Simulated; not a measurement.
# PdF4: one candidate structure, part 3 of 3

Where does PdF4 go from the start given, structure reported for this formula (Fdd2, No. 43)?

DFT PBE, scalar-relativistic, plane waves, PAW. Earlier steps stand in the parts before.

### Step 4. Relaxing cell and atoms

The input, input.yaml:

```yaml
crystal:
  lattice:
    - [0.0, 4.7406523512, 3.0340651537]
    - [4.6873980811, 0.0, 3.0340651537]
    - [4.6873980811, 4.7406523512, 0.0]
  atoms:
    - { symbol: Pd, position: [0.9877152639, 0.9877152639, 0.5122847361] }
    - { symbol: Pd, position: [0.7377152639, 0.7377152639, 0.2622847361] }
    - { symbol: F, position: [0.9848607792, 0.9998609287, 0.2117153538] }
    - { symbol: F, position: [0.9998609287, 0.9848607792, 0.8035629383] }
    - { symbol: F, position: [0.0382846462, 0.4464370617, 0.2651392208] }
    - { symbol: F, position: [0.4464370617, 0.0382846462, 0.2501390713] }
    - { symbol: F, position: [0.519453814, 0.5351092142, 0.6756113862] }
    - { symbol: F, position: [0.5351092142, 0.519453814, 0.2698255855] }
    - { symbol: F, position: [0.5743886138, 0.9801744145, 0.730546186] }
    - { symbol: F, position: [0.9801744145, 0.5743886138, 0.7148907858] }
basis:
  ecutwfc: 420
kpoints:
  mp_grid: { grid: [6, 6, 6] }
hamiltonian:
  xc: pbe
scf:
  occupations: { method: gaussian, width: 0.02 }
output:
  forces: true
  stress: true
  eigenvalues: true
relax:
  adjacent_minimum: "off"
  f_tol: 0.01
  max_steps: 80
  cell: { stress_tol: 0.05 }
```

Started as:

```bash
dft run input.yaml --threads 1 --pin off --max-ram 2560MiB --backend cpu --events-out ev --progress --plain --runs-dir out
```

The program printed:

```text
Warning: RAYON_NUM_THREADS=1 ignored (pool sized by the plan → 1); use --threads N
Engine: dft, aarch64-unknown-linux-gnu
Pseudopotentials: kind: paw
Pseudopotential: Pd, paw, valence charge 18, recommended cutoff 420 eV (normal), Pd.paw
Pseudopotential: F, paw, valence charge 7, recommended cutoff 420 eV (normal), F.paw
Functional definition: PBE
  parameter kappa = 0.804
  parameter beta = 0.06672455060314922
  exchange = pbe_x(kappa = kappa, mu = beta*pi^2/3)
  correlation = pbe_c(beta = beta)
Crystal: 10 atoms, lattice volume = 134.842 Å³
Basis set: ecut = 420 eV, 2627 PW (Γ), exchange–correlation on 80×80×90 points (8 copies of the dense FFT grid, shifted against one another)
Bands: 56, of which v1, the nominal top of the filled ones, is band 46 counted from 1 (45 counted from 0)
Symmetry: 4 space group operations
Space group: Fdd2 (ITA 43), of the structure as read, at distance tolerance 5.1e-5 Å
k-points: 46 of 216 (time reversal used)
Non-local potential: Pd, projectors of the file, l = 0: 2, l = 1: 2, l = 2: 2, l = 3: 1
Non-local potential: F, projectors of the file, l = 0: 2, l = 1: 2, l = 2: 1
PAW form: soft (Blöchl's): semilocal exchange-correlation on the pseudo side does not see the compensation charge
PAW one-centre angular grid: Pd, 590 points (default); XC on 64 Gauss nodes
PAW one-centre angular grid: F, 110 points (default); XC on 64 Gauss nodes
Initial density: superposition of atomic densities (neutral atoms: chi_scale 0, normalization atom), corrected by the library's trained network
Initial wavefunctions: pseudopotential atomic-orbital guess
Functional: x = pbe(κ = 0.804, μ = 0.2195149727645171), c = pbe(β = 0.06672455060314922)
SCF iter   1: F=—  HF=-20402.292410 eV  |F-HF|=—  |Δ(HF+E_count)|=         —  Δρ=6.63e-3  dr2=2.15e-2  ethr=1.77e-3  ⟨swp⟩=6.5  Hψ=10181  notcnv=0  defer=3
preconditioner: auto → Resta (q_TF=auto, 2.560 Å⁻¹)  ε∞=4.6  [insulator: Δε(μ)=0.822 eV  Ē_g=14.622 eV  σ=0.020 eV  W_gap=1.00  n_scr=42 (ndim 8)  ℏωp=27.9 eV  f_vac=0.223  D(μ)=0.00/eV (n_scr^D=0)  ε∞_Penn≈4.6]
SCF iter   2: F=—  HF=-20402.291712 eV  |F-HF|=—  |Δ(HF+E_count)|=   6.98e-4  Δρ=2.88e-3  dr2=4.28e-3  ethr=2.34e-5  ⟨swp⟩=2.0  Hψ=4919  notcnv=0  defer=275
SCF iter   3: F=—  HF=-20402.292276 eV  |F-HF|=—  |Δ(HF+E_count)|=   5.64e-4  Δρ=1.52e-3  dr2=1.98e-3  ethr=4.65e-6  ⟨swp⟩=2.7  Hψ=4376  notcnv=0  defer=275
SCF iter   4: F=—  HF=-20402.292356 eV  |F-HF|=—  |Δ(HF+E_count)|=   7.93e-5  Δρ=4.32e-4  dr2=2.09e-4  ethr=2.15e-6  ⟨swp⟩=2.6  Hψ=3749  notcnv=0  defer=275
SCF iter   5: F=—  HF=-20402.292381 eV  |F-HF|=—  |Δ(HF+E_count)|=   2.49e-5  Δρ=1.89e-4  dr2=4.17e-5  ethr=2.27e-7  ⟨swp⟩=2.3  Hψ=3534  notcnv=0  defer=275
SCF iter   6: F=—  HF=-20402.292561 eV  |F-HF|=—  |Δ(HF+E_count)|=   1.80e-4  Δρ=1.16e-4  dr2=1.37e-5  ethr=4.54e-8  ⟨swp⟩=2.1  Hψ=3914  notcnv=0  defer=275
SCF iter   7: F=—  HF=-20402.292560 eV  |F-HF|=—  |Δ(HF+E_count)|=   4.16e-7  Δρ=2.84e-5  dr2=7.92e-7  ethr=1.49e-8  ⟨swp⟩=2.0  Hψ=3258  notcnv=0  defer=275
SCF iter   8: F=—  HF=-20402.292561 eV  |F-HF|=—  |Δ(HF+E_count)|=   8.20e-7  Δρ=9.67e-6  dr2=1.06e-7  ethr=8.61e-10  ⟨swp⟩=2.0  Hψ=3644  notcnv=0  defer=275
SCF iter   9: F=-20402.292561 eV  HF=-20402.292561 eV  |F-HF|=1.59e-9  |Δ(HF+E_count)|=   1.68e-8  Δρ=1.34e-6  dr2=2.30e-9  ethr=1.09e-10  ⟨swp⟩=9.9  Hψ=10208  notcnv=0
SCF 1 converged in 9 iterations: F = -20402.292561 eV  dr2 = 2.30e-9
relax step   1: F+E_penalty+E_count = -20402.29256099 eV  Δ(F+E_penalty+E_count) = +0.000e0 eV  max|allowed force component| = 8.509e-3 eV/Å  Δτ_max = 0.0000 Å  P = +0.203 GPa  Ω = 134.842 Å³  (9 SCF iters, dr2 threshold 1.00e-7 eV, accepted)
Crystal: 10 atoms, lattice volume = 135.450 Å³
Basis set: ecut = 420 eV, 2651 PW (Γ), exchange–correlation on 80×80×90 points (8 copies of the dense FFT grid, shifted against one another)
Initial density: handed on by an earlier stage of this run
Initial wavefunctions: those handed on with the density
iter 1 solved again at ethr=1.22e-6 eV; its pass at ethr=3.10e-3 eV (dr2=1.12e-3 eV) is discarded
SCF iter   1: F=—  HF=-20402.290124 eV  |F-HF|=—  |Δ(HF+E_count)|=         —  Δρ=2.21e-3  dr2=9.31e-4  ethr=1.22e-6  ⟨swp⟩=2.1  Hψ=10588  notcnv=0
preconditioner: auto → Resta (q_TF=auto, 2.558 Å⁻¹)  ε∞=4.6  [insulator: Δε(μ)=0.794 eV  Ē_g=14.607 eV  σ=0.020 eV  W_gap=1.00  n_scr=42 (ndim 8)  ℏωp=27.8 eV  f_vac=0.229  D(μ)=0.00/eV (n_scr^D=0)  ε∞_Penn≈4.6]
SCF iter   2: F=—  HF=-20402.290141 eV  |F-HF|=—  |Δ(HF+E_count)|=   1.78e-5  Δρ=1.08e-3  dr2=2.06e-4  ethr=1.01e-6  ⟨swp⟩=2.0  Hψ=4144  notcnv=0
SCF iter   3: F=—  HF=-20402.290381 eV  |F-HF|=—  |Δ(HF+E_count)|=   2.40e-4  Δρ=3.85e-4  dr2=8.90e-5  ethr=2.24e-7  ⟨swp⟩=2.7  Hψ=4672  notcnv=0
SCF iter   4: F=—  HF=-20402.290372 eV  |F-HF|=—  |Δ(HF+E_count)|=   8.45e-6  Δρ=6.66e-5  dr2=2.35e-6  ethr=9.68e-8  ⟨swp⟩=2.7  Hψ=4106  notcnv=0
SCF iter   5: F=—  HF=-20402.290373 eV  |F-HF|=—  |Δ(HF+E_count)|=   5.31e-7  Δρ=1.51e-5  dr2=3.39e-7  ethr=2.56e-9  ⟨swp⟩=2.6  Hψ=4165  notcnv=0
SCF iter   6: F=—  HF=-20402.290373 eV  |F-HF|=—  |Δ(HF+E_count)|=   7.77e-8  Δρ=1.84e-5  dr2=3.81e-7  ethr=2.88e-10  ⟨swp⟩=4.8  Hψ=8740  notcnv=0
SCF iter   7: F=-20402.290373 eV  HF=-20402.290373 eV  |F-HF|=9.64e-10  |Δ(HF+E_count)|=   3.79e-8  Δρ=3.25e-6  dr2=1.33e-8  ethr=2.88e-10  ⟨swp⟩=2.0  Hψ=8919  notcnv=0
SCF 2 converged in 7 iterations: F = -20402.290373 eV  dr2 = 1.33e-8
relax step   2: F+E_penalty+E_count = -20402.29037302 eV  Δ(F+E_penalty+E_count) = +2.188e-3 eV  max|allowed force component| = 1.435e-2 eV/Å  Δτ_max = 0.0056 Å  P = +0.021 GPa  Ω = 135.450 Å³  energy of the carried Pulay correction = -2.839e-3 eV  (7 SCF iters, dr2 threshold 2.65e-7 eV, accepted)
Crystal: 10 atoms, lattice volume = 135.535 Å³
Basis set: ecut = 420 eV, 2659 PW (Γ), exchange–correlation on 80×80×90 points (8 copies of the dense FFT grid, shifted against one another)
iter 1 solved again at ethr=5.41e-7 eV; its pass at ethr=3.10e-3 eV (dr2=4.98e-4 eV) is discarded
SCF iter   1: F=—  HF=-20402.289969 eV  |F-HF|=—  |Δ(HF+E_count)|=         —  Δρ=1.61e-3  dr2=4.71e-4  ethr=5.41e-7  ⟨swp⟩=2.0  Hψ=10592  notcnv=0
preconditioner: auto → Resta (q_TF=auto, 2.558 Å⁻¹)  ε∞=4.6  [insulator: Δε(μ)=0.797 eV  Ē_g=14.602 eV  σ=0.020 eV  W_gap=1.00  n_scr=42 (ndim 8)  ℏωp=27.8 eV  f_vac=0.229  D(μ)=0.00/eV (n_scr^D=0)  ε∞_Penn≈4.6]
SCF iter   2: F=—  HF=-20402.289972 eV  |F-HF|=—  |Δ(HF+E_count)|=   2.61e-6  Δρ=7.78e-4  dr2=1.06e-4  ethr=5.12e-7  ⟨swp⟩=1.1  Hψ=2780  notcnv=0
SCF iter   3: F=—  HF=-20402.290008 eV  |F-HF|=—  |Δ(HF+E_count)|=   3.61e-5  Δρ=2.86e-4  dr2=8.59e-5  ethr=1.15e-7  ⟨swp⟩=2.3  Hψ=4097  notcnv=0
SCF iter   4: F=—  HF=-20402.289908 eV  |F-HF|=—  |Δ(HF+E_count)|=   9.92e-5  Δρ=5.41e-5  dr2=1.15e-6  ethr=9.34e-8  ⟨swp⟩=3.0  Hψ=3980  notcnv=0
SCF iter   5: F=—  HF=-20402.290184 eV  |F-HF|=—  |Δ(HF+E_count)|=   2.76e-4  Δρ=2.40e-5  dr2=4.96e-7  ethr=1.25e-9  ⟨swp⟩=2.6  Hψ=4520  notcnv=0
SCF iter   6: F=—  HF=-20402.290184 eV  |F-HF|=—  |Δ(HF+E_count)|=   5.61e-8  Δρ=8.44e-6  dr2=4.39e-8  ethr=5.39e-10  ⟨swp⟩=3.0  Hψ=4542  notcnv=0
SCF iter   7: F=-20402.290184 eV  HF=-20402.290184 eV  |F-HF|=2.91e-10  |Δ(HF+E_count)|=   2.62e-8  Δρ=3.25e-6  dr2=7.42e-9  ethr=2.86e-11  ⟨swp⟩=4.0  Hψ=8250  notcnv=0
SCF 3 converged in 7 iterations: F = -20402.290184 eV  dr2 = 7.42e-9
relax step   3: F+E_penalty+E_count = -20402.29018422 eV  Δ(F+E_penalty+E_count) = +1.888e-4 eV  max|allowed force component| = 8.833e-3 eV/Å  Δτ_max = 0.0042 Å  P = -0.022 GPa  Ω = 135.535 Å³  energy of the carried Pulay correction = -3.199e-3 eV  (7 SCF iters, dr2 threshold 2.63e-8 eV, accepted)
[... 11 lines left out ...]
relax step   4: F+E_penalty+E_count = -20402.29362414 eV  Δ(F+E_penalty+E_count) = -3.440e-3 eV  max|allowed force component| = 8.881e-3 eV/Å  Δτ_max = 0.0000 Å  P = +0.031 GPa  Ω = 135.535 Å³  stress off target by 9.52e-2 GPa  SCF on the basis re-selected at this cell (its energy is not comparable with the rows above)  (7 SCF iters)
[... 12 lines left out ...]
relax step   5: F+E_penalty+E_count = -20402.29251022 eV  Δ(F+E_penalty+E_count) = +1.114e-3 eV  max|allowed force component| = 3.816e-3 eV/Å  Δτ_max = 0.0104 Å  P = -0.017 GPa  Ω = 135.847 Å³  energy of the carried Pulay correction = -1.446e-3 eV  (7 SCF iters, dr2 threshold 2.27e-8 eV, accepted)
[... 13 lines left out ...]
relax step   6: F+E_penalty+E_count = -20402.29219690 eV  Δ(F+E_penalty+E_count) = +3.133e-4 eV  max|allowed force component| = 2.297e-3 eV/Å  Δτ_max = 0.0094 Å  P = -0.027 GPa  Ω = 135.939 Å³  energy of the carried Pulay correction = -1.879e-3 eV  (9 SCF iters, accepted)
[... 12 lines left out ...]
relax step   7: F+E_penalty+E_count = -20402.29246246 eV  Δ(F+E_penalty+E_count) = -2.656e-4 eV  max|allowed force component| = 2.027e-3 eV/Å  Δτ_max = 0.0153 Å  P = -0.020 GPa  Ω = 135.907 Å³  energy of the carried Pulay correction = -1.738e-3 eV  (8 SCF iters, dr2 threshold 7.83e-9 eV, accepted)
iter 1 solved again at ethr=3.36e-7 eV; its pass at ethr=3.10e-3 eV (dr2=3.09e-4 eV) is discarded
SCF iter   1: F=—  HF=-20402.293844 eV  |F-HF|=—  |Δ(HF+E_count)|=         —  Δρ=9.50e-5  dr2=6.79e-7  ethr=3.36e-7  ⟨swp⟩=3.2  Hψ=17775  notcnv=0
preconditioner: auto → Resta (q_TF=auto, 2.557 Å⁻¹)  ε∞=4.6  [insulator: Δε(μ)=0.800 eV  Ē_g=14.595 eV  σ=0.020 eV  W_gap=1.00  n_scr=42 (ndim 8)  ℏωp=27.8 eV  f_vac=0.231  D(μ)=0.00/eV (n_scr^D=0)  ε∞_Penn≈4.6]
SCF iter   2: F=—  HF=-20402.294255 eV  |F-HF|=—  |Δ(HF+E_count)|=   4.11e-4  Δρ=4.76e-5  dr2=2.56e-7  ethr=7.38e-10  ⟨swp⟩=2.0  Hψ=4324  notcnv=0
SCF iter   3: F=—  HF=-20402.294325 eV  |F-HF|=—  |Δ(HF+E_count)|=   6.93e-5  Δρ=2.07e-5  dr2=7.91e-8  ethr=2.78e-10  ⟨swp⟩=2.1  Hψ=3717  notcnv=0
SCF iter   4: F=—  HF=-20402.294338 eV  |F-HF|=—  |Δ(HF+E_count)|=   1.35e-5  Δρ=2.99e-6  dr2=4.12e-9  ethr=8.60e-11  ⟨swp⟩=2.0  Hψ=3787  notcnv=0
SCF iter   5: F=—  HF=-20402.294338 eV  |F-HF|=—  |Δ(HF+E_count)|=   1.32e-7  Δρ=1.30e-6  dr2=1.50e-9  ethr=4.48e-12  ⟨swp⟩=2.0  Hψ=3938  notcnv=0
SCF iter   6: F=—  HF=-20402.294338 eV  |F-HF|=—  |Δ(HF+E_count)|=  2.55e-10  Δρ=3.81e-7  dr2=1.50e-10  ethr=1.63e-12  ⟨swp⟩=1.0  Hψ=2577  notcnv=0
SCF iter   7: F=-20402.294338 eV  HF=-20402.294338 eV  |F-HF|=7.28e-12  |Δ(HF+E_count)|=  5.46e-11  Δρ=8.22e-8  dr2=8.89e-12  ethr=1.00e-12  ⟨swp⟩=4.0  Hψ=7655  notcnv=0
SCF 8 converged in 7 iterations: F = -20402.294338 eV  dr2 = 8.89e-12
relax step   8: F+E_penalty+E_count = -20402.29433824 eV  Δ(F+E_penalty+E_count) = -1.876e-3 eV  max|allowed force component| = 2.089e-3 eV/Å  Δτ_max = 0.0000 Å  P = -0.006 GPa  Ω = 135.907 Å³  stress off target by 3.67e-2 GPa  SCF on the basis re-selected at this cell (its energy is not comparable with the rows above)  (7 SCF iters)
basis re-selected at this cell: Δ(F+E_penalty+E_count) = -1.876e-3 eV, ΔP = +0.014 GPa vs the last step (what re-selecting the basis moved, of the pressure what is left beyond the Pulay correction that the steps carried, after the strain that the cell walked since its last selection, with what the two solves' SCF thresholds leave and, on support functions, any second-order correction that the steps lacked; it is no measure of the basis error at this ecutwfc). This SCF's stress stands 3.67e-2 GPa from its target on what of the cell is left free (relax.cell.stress_tol is 5.00e-2 GPa) and its largest allowed force component is 2.09e-3 eV/Å (relax.f_tol is 1.00e-2 eV/Å): within both
SCF converged after 7 iterations
Free energy (F): -20402.294338 eV
Harris-Foulkes:  -20402.294338 eV  (|F-HF|=7.28e-12)
Internal energy: -20402.294338 eV  (E = F + TS)
E sigma→0 (E₀):  -20402.294338 eV
Fermi energy:    3.157376 eV
--- Per-component energies (eV) ---
  E_band       = -1241.789954
  E_kinetic    = 2643.330167
  E_local      = -11578.499109  (includes V_loc(G=0)·N_el)
  E_nonlocal   = 1019.438387
  E_hartree    = 4534.351276
  E_xc         = -963.954504
  E_vxc        = -1225.756765  (∫ρ·V_xc dr)
  E_paw        = -9093.040248  (= ΣΔE_a)
  E_vpaw       = -1169.021694  (= ΣTr[D̂ρ^β])
  E_aug_tail   = 0.016386  (compensation charges beyond the density's cutoff)
  E_ewald      = -6963.936692
  E_smearing   = -0.000000  (= −TS)
  E_closure    = -0.000000  (closes the sum)
  Σ components = -20402.294338   (vs F -20402.294338, Δ=0.00e0)
--- Forces (eV/Å), atoms counted from 1 ---
  atom   1  Pd    -0.00000000     0.00000000    -0.00193208
  atom   2  Pd     0.00000000     0.00000000    -0.00193208
  atom   3  F      0.00012335     0.00028957    -0.00039510
  atom   4  F     -0.00012335    -0.00028957    -0.00039510
  atom   5  F      0.00012335    -0.00028957    -0.00039510
  atom   6  F     -0.00012335     0.00028957    -0.00039510
  atom   7  F     -0.00208879    -0.00106598     0.00136101
  atom   8  F      0.00208879     0.00106598     0.00136101
  atom   9  F     -0.00208879     0.00106598     0.00136101
  atom  10  F      0.00208879    -0.00106598     0.00136101
  max |Σ_I F_I| component: 4.84e-7 eV/Å
--- Stress (GPa, compression-positive) ---
        0.005040      -0.000000       0.000000
       -0.000000      -0.036658       0.000000
        0.000000       0.000000       0.015028
  P = ⅓ Tr σ = -0.0055 GPa (-0.055 kbar)
--- Band table (eV; the first three rows and the last of 46) ---
  k-point 0: bands = ["-83.0804", "-83.0799", "-48.7508", "-48.7508", "-48.7140", "-48.7140", "-48.6953", "-48.6932", "-19.8494", "-19.5144", "-19.3799", "-19.3788", "-18.3246", "-18.1324", "-18.1323", "-18.0613", "-4.1988", "-3.8010", "-3.2517", "-3.2493", "-2.6332", "-2.1408", "-2.1315", "-2.1302", "-2.0816", "-1.5598", "-1.0259", "-1.0122", "-0.8686", "-0.5757", "-0.3629", "0.2384", "0.2405", "0.2555", "0.6823", "0.6885", "0.7596", "0.9686", "1.2035", "1.2082", "1.8401", "2.1601", "2.1797", "2.1835", "2.2776", "2.7576", "3.5785", "4.5662", "4.5664", "4.6960", "9.4898", "15.2724", "15.2728", "15.6900", "15.7317", "16.3593"]
  k-point 1: bands = ["-83.0804", "-83.0799", "-48.7508", "-48.7507", "-48.7143", "-48.7140", "-48.6951", "-48.6932", "-19.8250", "-19.5174", "-19.3978", "-19.3797", "-18.3213", "-18.1420", "-18.1327", "-18.0620", "-4.1771", "-3.8002", "-3.2832", "-3.2140", "-2.5645", "-2.3167", "-2.0776", "-2.0396", "-1.8008", "-1.6046", "-1.0670", "-1.0450", "-0.8931", "-0.5685", "-0.3722", "-0.0095", "0.1819", "0.2263", "0.6042", "0.6947", "0.7934", "0.9417", "1.2474", "1.2575", "1.8839", "2.0591", "2.1897", "2.2327", "2.3300", "2.7298", "3.5790", "4.4270", "4.5497", "4.7687", "9.8240", "14.6897", "15.1956", "15.4647", "15.8299", "16.1999"]
  k-point 2: bands = ["-83.0803", "-83.0800", "-48.7508", "-48.7504", "-48.7148", "-48.7140", "-48.6947", "-48.6933", "-19.7685", "-19.5272", "-19.4379", "-19.3805", "-18.3148", "-18.1631", "-18.1333", "-18.0625", "-4.1234", "-3.8432", "-3.3451", "-3.0180", "-2.3849", "-2.3750", "-2.1098", "-1.8453", "-1.7579", "-1.3598", "-1.2661", "-1.1447", "-0.9002", "-0.6317", "-0.5183", "-0.1792", "0.1275", "0.1875", "0.4739", "0.6089", "0.6884", "0.9780", "1.2985", "1.3587", "1.9668", "1.9837", "2.1995", "2.2379", "2.4183", "2.6771", "3.6195", "4.1576", "4.5170", "4.8444", "10.7027", "13.5268", "15.0773", "15.1054", "15.7306", "15.9898"]
  k-point 45: bands = ["-83.0802", "-83.0802", "-48.7509", "-48.7509", "-48.7139", "-48.7139", "-48.6942", "-48.6942", "-19.6665", "-19.6665", "-19.3799", "-19.3799", "-18.2144", "-18.2144", "-18.1383", "-18.1383", "-4.1056", "-4.1056", "-3.2370", "-3.2370", "-1.9605", "-1.9605", "-1.7529", "-1.7529", "-1.7437", "-1.7437", "-0.9766", "-0.9766", "-0.9551", "-0.9551", "-0.3725", "-0.3725", "-0.0715", "-0.0715", "0.4871", "0.4871", "0.7285", "0.7285", "1.4116", "1.4116", "2.1868", "2.1868", "2.2691", "2.2691", "2.3285", "2.3285", "3.6981", "3.6981", "4.5655", "4.5655", "13.0668", "13.0668", "13.9116", "13.9116", "15.0325", "15.0325"]
--- Relaxed structure (6 steps of the walk, 6 accepted, 2 SCFs on fresh bases) ---
  F+E_penalty+E_count = -20402.29433824 eV   max|allowed force component| = 2.089e-3 eV/Å   (the final SCF, on the basis selected at the relaxed cell)
  cell:  # Å, volume = 135.9071 Å³
    - [1.8730966521953412e-33, 4.717139586983935, 3.064435386374448]
    - [4.700920432948515, 8.505322694043198e-19, 3.064435386374448]
    - [4.700920432948515, 4.717139586983935, 1.3289358001445709e-18]
  atoms:
    - { symbol: Pd, position: [0.9874517779138419, 0.9874517779138423, 0.5125482220861579] }
    - { symbol: Pd, position: [0.7374517779138421, 0.7374517779138421, 0.2625482220861579] }
    - { symbol: F, position: [0.9892434696316287, 0.9925490542488845, 0.21261211004573233] }
    - { symbol: F, position: [0.9925490542488846, 0.9892434696316286, 0.8055953660737545] }
    - { symbol: F, position: [0.03738788995426723, 0.4444046339262455, 0.26075653036837165] }
    - { symbol: F, position: [0.4444046339262454, 0.03738788995426731, 0.2574509457511158] }
    - { symbol: F, position: [0.5269670624277351, 0.5307886358279105, 0.6742329491039918] }
    - { symbol: F, position: [0.5307886358279102, 0.5269670624277353, 0.2680113526403627] }
    - { symbol: F, position: [0.5757670508960083, 0.9819886473596376, 0.7230329375722648] }
    - { symbol: F, position: [0.9819886473596376, 0.5757670508960083, 0.7192113641720896] }
```

It took 4.7 min on 1 thread of Arm Neoverse V1, shared host; peak memory 0.52 GiB.

The steps of the relaxation:

```
step  E - E(step 1) (eV/cell)  largest force component (eV/Å)  pressure (GPa)  volume (Å³)
   1                   0.0000                          0.0085            0.20       134.84
   2                   0.0022                          0.0144            0.02       135.45
   3                   0.0024                          0.0088           -0.02       135.53
   4                  -0.0011                          0.0089            0.03       135.53
   5                   0.0001                          0.0038           -0.02       135.85
   6                   0.0004                          0.0023           -0.03       135.94
   7                   0.0001                          0.0020           -0.02       135.91
   8                  -0.0018                          0.0021           -0.01       135.91
```

Step 1 is the start. Steps 4, 8 each repeat the geometry before them on a plane-wave basis chosen anew, so the energy can jump there without any move. The walk judges its steps with a correction for the finite basis (Pulay term) that this column leaves out, so accepted steps can climb here and lower ones be refused.

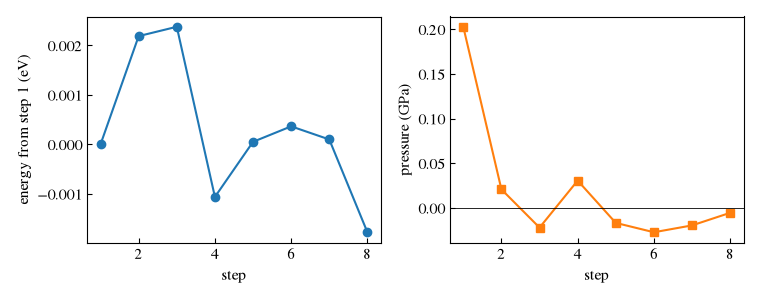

Energy and pressure along the relaxation.

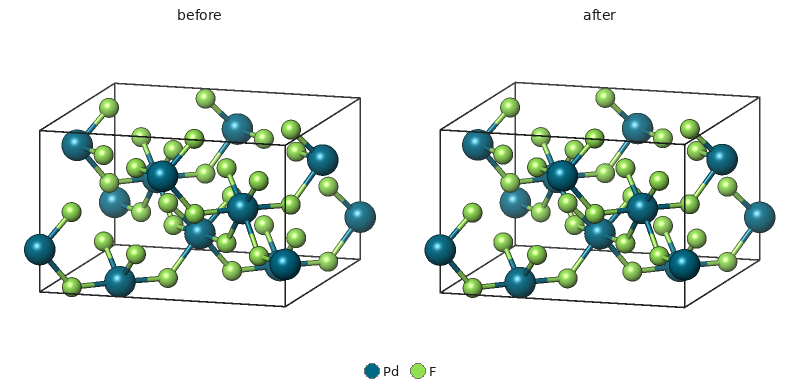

The structure before (left) and after (right) the relaxation, drawn at the same scale. The change is too small to see at this scale.

Lengths and angles in the start's conventional setting:

|  | before | after | change |
| --- | --- | --- | --- |
| a (Å) | 9.375 | 9.402 | +0.3 % |
| b (Å) | 9.481 | 9.434 | -0.5 % |
| c (Å) | 6.068 | 6.129 | +1.0 % |
| volume (Å³/atom) | 13.48 | 13.59 | +0.8 % |
| shortest distance (Å) | 1.860 | 1.861 | 0.0 % |
| space group (0.01 Å) | Fdd2 | Fdd2 | same |

Forces and stress were held to the start's 4 operations: a distortion of lower symmetry was not tested.

### Step 5. Results

This closing draws on all 3 parts. Changes of volume or cell count from the first structure of part 1.

Formation energies count from the elements, computed with the same settings in runs not shown here.

```
                          quantity                                                                      value
               cell (conventional)  a = 9.402 Å, b = 9.434 Å, c = 6.129 Å, α = 90.00°, β = 90.00°, γ = 90.00°
                       space group                                                              Fdd2 (No. 43)
                            volume                                                              13.59 Å³/atom
                   gap on the mesh                                                                    0.80 eV
formation energy from the elements                                                             -1.184 eV/atom
```

What this shows: The space group stayed Fdd2, and from the first guess the volume went from 12.57 to 13.59 Å³/atom. With -1.18 eV/atom it lies under the elements, which doesn't yet make it stable against other compounds of them.
